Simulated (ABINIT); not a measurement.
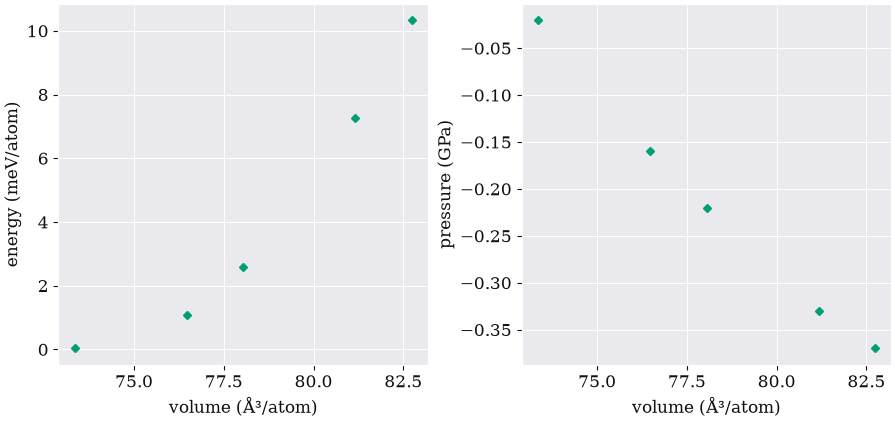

The figure shows the energy and pressure against volume for K, space group Fm-3m (No. 225).

Cell as given: a = 4.797 Å, b = 4.797 Å, c = 4.797 Å, α = 60.00°, β = 60.00°, γ = 60.00°; 1 atom.

Computed with ABINIT 10.8.3: plane-wave DFT, no spin polarisation; energies at scaled volumes of the given cell, shape and fractions fixed, counted from the fit's minimum, third-order Birch-Murnaghan fit. Level: PBE.

- k mesh: 7×7×7
- occupations: Fermi–Dirac
- smearing width: 0.05 eV
- potentials: JTH PAW PBE v2.0
- wave cutoff: 435.4 eV
- program settings: ecut fine grid 870.764 eV

The points at volume 74.92 Å³/atom and 79.61 Å³/atom are left out of the plot. What values does the calculation give there?

```csv
volume (Å³/atom),energy (meV/atom),pressure (GPa)
74.92,0.20,-0.10
79.61,4.65,-0.28
```

Limits of the calculation: pressures at fixed basis lie under the slope of the energies.

Run time: the PBE equation of state behind this took 71 s (wall time) on one thread of Arm Neoverse V1. Launch command: `abinit run.abi > log 2>&1`. The host was shared with other jobs, which can slow a run.
